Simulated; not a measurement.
## GaAs: single-point calculation (part 1 of 2)

The run: single-point calculation of GaAs (F-43m, 16 atoms in the cell). Method and program: DFT HSE06, scalar-relativistic, plane waves, PAW, no spin polarisation (unnamed code).

The structure derives from a Materials Project entry. It belongs to a series of runs on one base structure; here: the perfect crystal in a cell of 16 atoms. Figures and captions count atoms from 1; the log counts them from 0 in places.

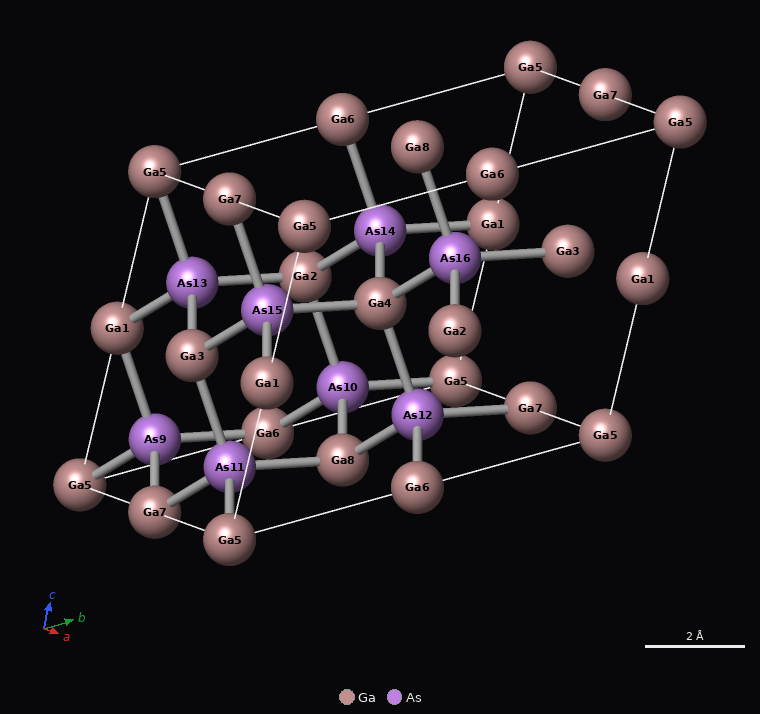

Fig. 1: The input geometry (ball-and-stick view of the cell of the calculation, seen slightly off an axis; atoms are numbered from 1 in the order of the input). Near neighbours in the crystal (not all of them lie inside the picture): Ga has 4 As at 2.46 Å; As has 4 Ga at 2.46 Å.

**Input**
```yaml
crystal:
  lattice:
    - [0.0, 5.6820934217, -5.6820934217]
    - [5.6820934217, 5.6820934217, 0.0]
    - [5.6820934217, 0.0, -5.6820934217]
  atoms:
    - { symbol: Ga, position: [0.0, 0.0, 0.5] }
    - { symbol: Ga, position: [0.0, 0.5, 0.5] }
    - { symbol: Ga, position: [0.5, 0.0, 0.5] }
    - { symbol: Ga, position: [0.5, 0.5, 0.5] }
    - { symbol: Ga, position: [0.0, 0.0, 1.0] }
    - { symbol: Ga, position: [0.0, 0.5, 1.0] }
    - { symbol: Ga, position: [0.5, 0.0, 1.0] }
    - { symbol: Ga, position: [0.5, 0.5, 1.0] }
    - { symbol: As, position: [0.125, 0.125, 0.125] }
    - { symbol: As, position: [0.125, 0.625, 0.125] }
    - { symbol: As, position: [0.625, 0.125, 0.125] }
    - { symbol: As, position: [0.625, 0.625, 0.125] }
    - { symbol: As, position: [0.125, 0.125, 0.625] }
    - { symbol: As, position: [0.125, 0.625, 0.625] }
    - { symbol: As, position: [0.625, 0.125, 0.625] }
    - { symbol: As, position: [0.625, 0.625, 0.625] }
basis:
  ecutwfc: 420
  xc_grid: 2
kpoints:
  mp_grid: { grid: [2, 2, 2], shift: [0.0, 0.0, 0.0] }
hamiltonian:
  xc: hse06
scf:
  occupations: { method: gaussian, width: 0.01 }
output:
  forces: true
  stress: true
  eigenvalues: true
```

Hardware: 8 threads of Intel Xeon (Granite Rapids), 64 GiB of memory available, shared host.

Launched with:
```bash
dft run input.yaml --threads 8 --pin off --max-ram 20480MiB --backend cpu --events-out ev --progress --plain --runs-dir out
```

**The program's output**
```
Warning: output.stress: scf.convergence.dr2_threshold = 1e-7 eV (the SCF's general default) is looser than the 1.6e-9 eV advised for a printed stress (1e-10 eV for each atom of the cell: 16). What an SCF threshold leaves in a stress goes as its square root, and in the free energy as the threshold itself, and one threshold admits the most on a small cell: of the crystals measured, under no hybrid functional and no lock of the moments, on runs that ended without the residual-converged pass, on stresses that held no estimate of that error, the worst erred by over 100 MPa in a component at 1e-7 eV an atom and by under 5 at 1e-10. Set scf.convergence.dr2_threshold to 1.6e-9 eV or tighter. The threshold is an SCF's pass mark: one that does not reach it within its budget of iterations ends unconverged, or closes short of it on a stop that the run arms, and scf.convergence.dr2_threshold's page says what that costs each kind of run
Warning: output.stress: scf.exx.energy_threshold = 1e-6 eV is looser than the 1.6e-7 eV advised for a stress under a hybrid functional (1e-8 eV for each atom of the cell: 16). Every SCF of the exchange loop can meet its threshold on dr2 while the loop round them stops early: no threshold on dr2 bounds what that leaves in the stress. Set scf.exx.energy_threshold to 1.6e-7 eV or tighter. The threshold is the loop's pass mark: a loop that does not reach it within its budget of cycles ends unconverged, and scf.exx.energy_threshold's page has the law
Engine: dft, x86_64-unknown-linux-gnu
Pseudopotentials: kind: paw
Pseudopotential: Ga, paw, valence charge 13, recommended cutoff 420 eV (normal), Ga.paw
Pseudopotential: As, paw, valence charge 15, recommended cutoff 420 eV (normal), As.paw
Functional definition: HSE06
  parameter a = 0.25
  parameter omega = 0.11/bohr
  exchange = pbe_x - a*pbe_x_sr(omega) + a*exact_x_sr(omega)
  correlation = pbe_c
Crystal: 16 atoms, lattice volume = 366.906 Å³
Basis set: ecut = 420 eV, 7239 PW (Γ), exchange–correlation on 108×108×108 points (8 copies of the dense FFT grid, shifted against one another)
Bands: 135, of which v1, the nominal top of the filled ones, is band 112 counted from 1 (111 counted from 0)
Symmetry: 192 space group operations
Space group: F-43m (ITA 216), of the structure as read, at distance tolerance 7.2e-5 Å
k-points: 3 of 8
Non-local potential: Ga, projectors of the file, l = 0: 2, l = 1: 2, l = 2: 3, l = 3: 1
Non-local potential: As, projectors of the file, l = 0: 2, l = 1: 2, l = 2: 3, l = 3: 1
PAW form: soft (Blöchl's): semilocal exchange-correlation on the pseudo side does not see the compensation charge
PAW frozen core: Ga, regenerated for the run's functional, and the local potential with it (the file was generated under x = pbe(κ = 0.804, μ = 0.2195149727645171), c = pbe(β = 0.06672455060314922))
PAW frozen core: As, regenerated for the run's functional, and the local potential with it (the file was generated under x = pbe(κ = 0.804, μ = 0.2195149727645171), c = pbe(β = 0.06672455060314922))
PAW one-centre angular grid: Ga, 590 points (default); XC on 64 Gauss nodes
PAW one-centre angular grid: As, 590 points (default); XC on 64 Gauss nodes
Initial density: superposition of atomic densities (neutral atoms: chi_scale 0, normalization atom), corrected by the library's trained network
Initial wavefunctions: pseudopotential atomic-orbital guess
Functional: x = pbe(κ = 0.804, μ = 0.2195149727645171), c = pbe(β = 0.06672455060314922), warm-up for x = pbe(κ = 0.804, μ = 0.2195149727645171) + 0.25 (exact − pbe) at short range (hse, ω = 0.20786987370883472 Å⁻¹), c = pbe(β = 0.06672455060314922); HSE06 as pw.x's `hse` composes it (authors' and Libxc's form: `xc: wpbeh`)
SCF iter   1: F=—  HF=-69117.392930 eV  |F-HF|=—  |Δ(HF+E_count)|=         —  Δρ=1.58e-3  dr2=3.80e-3  ethr=1.77e-3  ⟨swp⟩=6.7  Hψ=1552  notcnv=0
preconditioner: auto → none  [insulator: Δε(μ)=0.398 eV  Ē_g=14.562 eV  σ=0.010 eV  W_gap=1.00  n_scr=112 (ndim 8)  ℏωp=23.3 eV  f_vac=0.093  D(μ)=0.00/eV (n_scr^D=0)]
SCF iter   2: F=—  HF=-69117.394831 eV  |F-HF|=—  |Δ(HF+E_count)|=   1.90e-3  Δρ=6.24e-4  dr2=6.42e-4  ethr=1.69e-6  ⟨swp⟩=5.7  Hψ=1396  notcnv=0  defer=1
SCF iter   3: F=—  HF=-69117.395151 eV  |F-HF|=—  |Δ(HF+E_count)|=   3.20e-4  Δρ=2.18e-4  dr2=9.03e-5  ethr=2.87e-7  ⟨swp⟩=3.3  Hψ=864  notcnv=0  defer=1
iter 4 solved again at ethr=2.09e-9 eV; its pass at ethr=4.03e-8 eV (dr2=4.69e-6 eV) is discarded
SCF iter   4: F=-69117.395165 eV  HF=-69117.395161 eV  |F-HF|=3.87e-6  |Δ(HF+E_count)|=   1.05e-5  Δρ=5.14e-5  dr2=4.71e-6  ethr=2.09e-9  ⟨swp⟩=4.0  Hψ=1853  notcnv=0  defer=1
SCF 1 stopped early in 4 iterations: F = -69117.395165 eV  dr2 = 4.71e-6
  greatest PAW one-centre occupation: 0.999 electrons in one spin orbital (limit 2), on the As atom at site 15 (counted from 0), in its partial waves of l = 2
Initial density: handed on by an earlier stage of this run
Initial wavefunctions: those handed on with the density
Functional: x = pbe(κ = 0.804, μ = 0.2195149727645171) + 0.25 (exact − pbe) at short range (hse, ω = 0.20786987370883472 Å⁻¹), c = pbe(β = 0.06672455060314922); HSE06 as pw.x's `hse` composes it (authors' and Libxc's form: `xc: wpbeh`)
Exchange kernel: α = 0.2500, screened, ω = 0.2079 Å⁻¹, Wigner–Seitz truncation, v(0) = 1027.5148 eV·Å³, q-mesh 2×2×2, nearest image of the exchange supercell L = 16.07 Å, pair-density grid 30×30×30, without the augmentation charges, whose exchange is taken in its separable form by FFT convolution over the k-point mesh (sized by the pseudopotential files, 45×45×45 at the most), smooth part of the exact exchange by density-matrix convolution
Frozen-core exchange: fock
SCF iter   1: F=—  HF=-69131.709526 eV  |F-HF|=—  |Δ(HF+E_count)|=         —  Δρ=1.28e-2  dr2=2.31e-1  ethr=2.10e-8  ⟨swp⟩=11.3  Hψ=2292  notcnv=0
preconditioner: auto → none  [insulator: Δε(μ)=1.250 eV  Ē_g=17.245 eV  σ=0.010 eV  W_gap=1.00  n_scr=112 (ndim 8)  ℏωp=23.3 eV  f_vac=0.095  D(μ)=0.00/eV (n_scr^D=0)]
SCF iter   2: F=—  HF=-69131.551484 eV  |F-HF|=—  |Δ(HF+E_count)|=   1.58e-1  Δρ=2.86e-3  dr2=1.86e-2  ethr=2.10e-8  ⟨swp⟩=5.0  Hψ=1886  notcnv=0
SCF iter   3: F=—  HF=-69131.624186 eV  |F-HF|=—  |Δ(HF+E_count)|=   7.27e-2  Δρ=3.13e-3  dr2=1.18e-2  ethr=2.10e-8  ⟨swp⟩=5.0  Hψ=1760  notcnv=0
SCF iter   4: F=—  HF=-69131.622929 eV  |F-HF|=—  |Δ(HF+E_count)|=   1.26e-3  Δρ=1.11e-3  dr2=1.90e-3  ethr=2.10e-8  ⟨swp⟩=4.0  Hψ=1476  notcnv=0
SCF iter   5: F=—  HF=-69131.623027 eV  |F-HF|=—  |Δ(HF+E_count)|=   9.77e-5  Δρ=3.71e-5  dr2=1.28e-4  ethr=2.10e-8  ⟨swp⟩=4.0  Hψ=1129  notcnv=0
SCF iter   6: F=—  HF=-69131.624691 eV  |F-HF|=—  |Δ(HF+E_count)|=   1.66e-3  Δρ=2.24e-4  dr2=7.60e-5  ethr=4.48e-9  ⟨swp⟩=5.0  Hψ=1405  notcnv=0
SCF iter   7: F=-69131.624630 eV  HF=-69131.624632 eV  |F-HF|=2.25e-6  |Δ(HF+E_count)|=   5.92e-5  Δρ=1.91e-5  dr2=1.97e-6  ethr=4.48e-9  ⟨swp⟩=4.0  Hψ=1100  notcnv=0
SCF 2 stopped early in 7 iterations: F = -69131.624630 eV  dr2 = 1.97e-6
hybrid outer 1: dexx = +8.604e-2 eV, tail = 5.24e-4 eV
Exchange kernel: α = 0.2500, screened, ω = 0.2079 Å⁻¹, Wigner–Seitz truncation, v(0) = 1027.5148 eV·Å³, q-mesh 2×2×2, nearest image of the exchange supercell L = 16.07 Å, pair-density grid 30×30×30, without the augmentation charges, whose exchange is taken in its separable form by FFT convolution over the k-point mesh (sized by the pseudopotential files, 45×45×45 at the most), smooth part of the exact exchange by density-matrix convolution
Frozen-core exchange: fock
SCF iter   1: F=—  HF=-69131.625224 eV  |F-HF|=—  |Δ(HF+E_count)|=         —  Δρ=6.97e-5  dr2=1.91e-5  ethr=1.17e-6  ⟨swp⟩=5.7  Hψ=889  notcnv=0
preconditioner: auto → none  [insulator: Δε(μ)=1.345 eV  Ē_g=17.075 eV  σ=0.010 eV  W_gap=1.00  n_scr=112 (ndim 8)  ℏωp=23.3 eV  f_vac=0.094  D(μ)=0.00/eV (n_scr^D=0)]
SCF iter   2: F=—  HF=-69131.625231 eV  |F-HF|=—  |Δ(HF+E_count)|=   7.00e-6  Δρ=3.08e-5  dr2=3.19e-6  ethr=6.44e-9  ⟨swp⟩=4.0  Hψ=1378  notcnv=0
SCF iter   3: F=—  HF=-69131.625239 eV  |F-HF|=—  |Δ(HF+E_count)|=   8.03e-6  Δρ=1.55e-5  dr2=1.11e-6  ethr=7.98e-10  ⟨swp⟩=4.7  Hψ=1135  notcnv=0
SCF iter   4: F=—  HF=-69131.625239 eV  |F-HF|=—  |Δ(HF+E_count)|=   2.58e-7  Δρ=2.04e-6  dr2=3.36e-8  ethr=4.28e-10  ⟨swp⟩=3.0  Hψ=842  notcnv=0
SCF iter   5: F=—  HF=-69131.625239 eV  |F-HF|=—  |Δ(HF+E_count)|=   8.80e-8  Δρ=1.16e-6  dr2=8.35e-9  ethr=6.57e-12  ⟨swp⟩=5.0  Hψ=1423  notcnv=0  defer=1
SCF iter   6: F=-69131.625239 eV  HF=-69131.625239 eV  |F-HF|=7.16e-9  |Δ(HF+E_count)|=   1.49e-8  Δρ=4.86e-7  dr2=2.23e-9  ethr=2.85e-12  ⟨swp⟩=4.0  Hψ=1197  notcnv=0
SCF 3 converged in 6 iterations: F = -69131.625239 eV  dr2 = 2.23e-9
  Residual-converged pass: ⟨swp⟩=2.0  Hψ=439  notcnv=0  max |occ|·‖R‖ = 2.1e-6 eV (tolerance 2.4e-6 eV)  dr2=2.23e-9  dr2_onsite=1.07e-8  max |Δocc| = 0.0e0
hybrid outer 2: dexx = +1.019e-5 eV, tail = 2.97e-7 eV, Δε = 2.88e-3 eV (about 1.02e-4 eV left of the loop's levels)
Exchange kernel: α = 0.2500, screened, ω = 0.2079 Å⁻¹, Wigner–Seitz truncation, v(0) = 1027.5148 eV·Å³, q-mesh 2×2×2, nearest image of the exchange supercell L = 16.07 Å, pair-density grid 30×30×30, without the augmentation charges, whose exchange is taken in its separable form by FFT convolution over the k-point mesh (sized by the pseudopotential files, 45×45×45 at the most), smooth part of the exact exchange by density-matrix convolution
Frozen-core exchange: fock
SCF iter   1: F=—  HF=-69131.625239 eV  |F-HF|=—  |Δ(HF+E_count)|=         —  Δρ=2.52e-6  dr2=1.71e-8  ethr=6.62e-10  ⟨swp⟩=9.0  Hψ=940  notcnv=0
preconditioner: auto → none  [insulator: Δε(μ)=1.346 eV  Ē_g=17.074 eV  σ=0.010 eV  W_gap=1.00  n_scr=112 (ndim 8)  ℏωp=23.3 eV  f_vac=0.094  D(μ)=0.00/eV (n_scr^D=0)]
SCF iter   2: F=-69131.625239 eV  HF=-69131.625239 eV  |F-HF|=3.91e-9  |Δ(HF+E_count)|=   1.03e-8  Δρ=6.32e-7  dr2=1.90e-9  ethr=6.00e-12  ⟨swp⟩=4.0  Hψ=1169  notcnv=0
SCF 4 converged in 2 iterations: F = -69131.625239 eV  dr2 = 1.90e-9
  Residual-converged pass: ⟨swp⟩=2.0  Hψ=633  notcnv=0  max |occ|·‖R‖ = 2.3e-6 eV (tolerance 2.4e-6 eV)  dr2=1.89e-9  dr2_onsite=3.88e-9  max |Δocc| = 0.0e0
```

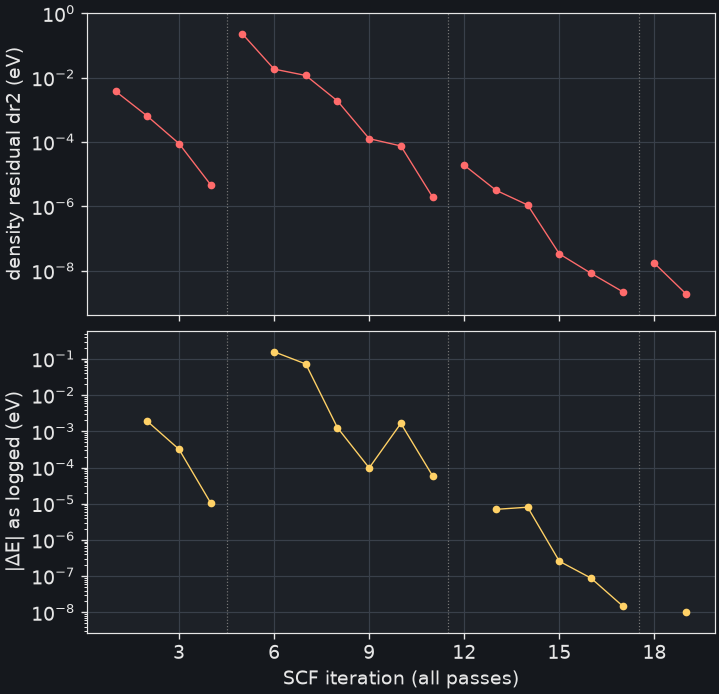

Fig. 2: Convergence of the self-consistent field: density residual dr2 and size of the energy change against the SCF iteration. The run starts with a semilocal functional; after that each stretch between dotted lines is one SCF of the hybrid functional between two exact rebuilds of the exchange operator by the outer loop. Early passes are stopped at a loose threshold. The passes take 4, 7, 6 and 2 iterations.

The HSE06 single point behind this (16 atoms in its input) took 21 s on 8 threads of Intel Xeon 6975P-C (Granite Rapids). The machine was shared, and the unnamed code was a development build.
